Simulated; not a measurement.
## CH4NSi (charge −1): single-point calculation

CH4NSi, charge −1, SMILES [CH-]=N[SiH3], computed with RHF-CCSD(T), frozen core/def2-TZVPPD.

The geometry is a minimum found at another level. The geometry comes from this level: PBE0-D4/def2-TZVPD.

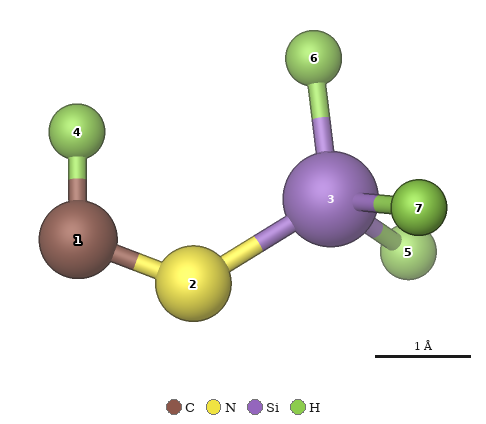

**Figure 1.** The input geometry (ball-and-stick view, seen at a tilt; atoms are numbered from 1 in the order of the input). Bond lengths as drawn: C–H 1.16 Å, C–N 1.30 Å, H–Si 1.51 to 1.52 Å and N–Si 1.72 Å.

The input:
```yaml
crystal:
  periodic: [false, false, false]
  atoms:
    - {symbol: C, position_ang: [-0.961309, -1.718680, 0.171343]}
    - {symbol: N, position_ang: [0.154286, -1.154900, -0.180979]}
    - {symbol: Si, position_ang: [0.515663, 0.521338, -0.134873]}
    - {symbol: H, position_ang: [-1.731522, -0.939387, 0.539378]}
    - {symbol: H, position_ang: [0.904500, 1.053518, -1.488938]}
    - {symbol: H, position_ang: [-0.599294, 1.420850, 0.371333]}
    - {symbol: H, position_ang: [1.717676, 0.817270, 0.722736]}
basis:
  gaussian: {orbitals: "def2-TZVPPD.json"}
total_charge: -1
correlation: {method: ccsd_t}
```

Run on 2 threads of Arm Neoverse V1, 23 GiB of memory available, shared host.

Launched with:
```bash
dft run in.yaml --threads 2 --pin off --events-out ev --progress --plain --max-ram 4352MiB
```

The program's output:
```
Functional definition: HF
  name "HF"
  cite "Fock, Z. Phys. 61, 126 (1930) doi:10.1007/BF01340294"
  parent pbe
  exchange = exact_x
  correlation = 0
1097 factors; integrals over basis functions are off by at most 1.2e-3 eV
mean field evaluation 1: about -10435.1074 eV, gradient 1.9e1 eV
mean field evaluation 2: about -10435.1089 eV, gradient 1.9e1 eV
mean field evaluation 4: about -10436.7527 eV, gradient 2.5e0 eV
mean field evaluation 8: about -10436.7917 eV, gradient 3.1e-3 eV
mean field evaluation 16: about -10436.7888 eV, gradient 2.8e-1 eV
mean field -10436.79165325 eV, -383.5450189455 hartree, gradient 1.5e-6 eV, S^2 0.000000; 0 other end points of the search recorded, 0 dependent functions left out
7 core orbitals not correlated: weight in the atoms' cores, before any rotation towards them, 1.000 or more for the frozen orbitals, at most 0.000 for the correlated occupied ones
reference -10436.79165325 eV, -383.5450189455 hartree; 9, 9 occupied and 174, 174 virtual orbitals, 1097 factors
second order -13.63940571 eV of doubles, -0.00000000 eV of singles
cycle   1  -13.90879807 eV  change   -2.7e-1 eV  update   1.1e-1
cycle   2  -14.35770067 eV  change   -4.5e-1 eV  update   3.6e-2
cycle   3  -14.48704954 eV  change   -1.3e-1 eV  update   2.4e-2
cycle   4  -14.48252628 eV  change    4.5e-3 eV  update   9.0e-3
cycle   5  -14.47611765 eV  change    6.4e-3 eV  update   6.2e-3
cycle   6  -14.47787392 eV  change   -1.8e-3 eV  update   2.9e-3
cycle   7  -14.47839958 eV  change   -5.3e-4 eV  update   1.4e-3
cycle   8  -14.47799589 eV  change    4.0e-4 eV  update   6.5e-4
cycle   9  -14.47816392 eV  change   -1.7e-4 eV  update   2.6e-4
cycle  10  -14.47829230 eV  change   -1.3e-4 eV  update   1.1e-4
cycle  11  -14.47817913 eV  change    1.1e-4 eV  update   5.8e-5
cycle  12  -14.47820297 eV  change   -2.4e-5 eV  update   3.1e-5
cycle  13  -14.47819355 eV  change    9.4e-6 eV  update   1.4e-5
```

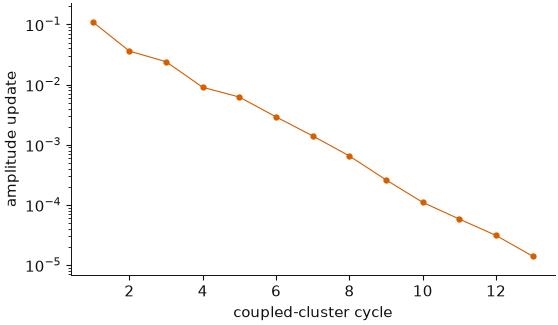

**Figure 2.** Convergence of the coupled-cluster equations: amplitude update against the coupled-cluster cycle. The residual falls at every step.

```
perturbative correction -0.69740126 eV, -0.0256290236 hartree
Total energy: -10451.96724806 eV, -384.1027117685 hartree
```

Results in brief:

| quantity | value |
| --- | --- |
| outcome | converged |
| total energy | −10451.9672 eV |
| mean-field energy | −10436.7917 eV |
| CCSD correlation | −14.4782 eV |
| (T) correction | −0.6974 eV |
| T1 diagnostic | 0.020 |
| SCF solution under orbital rotations | stable |
| wall time | 42 s (CPU time 82 s) |
| peak memory | 2 GiB |
